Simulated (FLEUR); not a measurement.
Si₂Ni

```yaml
crystal:
  lattice:
    - [5.40600, 0.00000, 0.00000]
    - [0.00000, 5.40600, 0.00000]
    - [0.00000, 0.00000, 5.40600]
  atoms:
    - { symbol: Ni, position: [0.00000, 0.00000, 0.00000] }
    - { symbol: Ni, position: [0.50000, 0.50000, 0.00000] }
    - { symbol: Ni, position: [0.50000, 0.00000, 0.50000] }
    - { symbol: Ni, position: [0.00000, 0.50000, 0.50000] }
    - { symbol: Si, position: [0.75000, 0.25000, 0.25000] }
    - { symbol: Si, position: [0.25000, 0.75000, 0.25000] }
    - { symbol: Si, position: [0.25000, 0.25000, 0.75000] }
    - { symbol: Si, position: [0.75000, 0.75000, 0.75000] }
    - { symbol: Si, position: [0.25000, 0.25000, 0.25000] }
    - { symbol: Si, position: [0.75000, 0.75000, 0.25000] }
    - { symbol: Si, position: [0.75000, 0.25000, 0.75000] }
    - { symbol: Si, position: [0.25000, 0.75000, 0.75000] }
```

Space group Fm-3m; spin-polarised.

The calculation used FLEUR, Kohn-Sham DFT of a periodic cell, PBE, all-electron.

Predict the electron density between the atoms.

Si–Ni (2.34 Å): ρ at the midpoint is about 0.47 e/Å³.

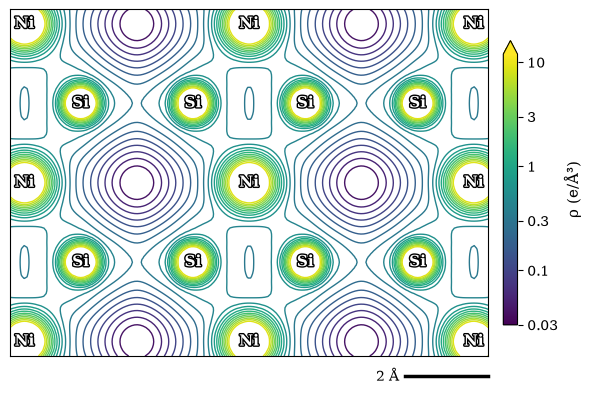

Computed electron density on the (110) plane of the conventional cell. 

The calculation treats all electrons.

The PBE band structure behind this (3 atoms in its input) took 4.4 min of wall time on one thread of Arm Neoverse V2. The command was `inpgen -f crystal.txt -profile fastHighL; fleur_MPI; fleur_MPI (bands)`. The host was shared, so the time is rough.
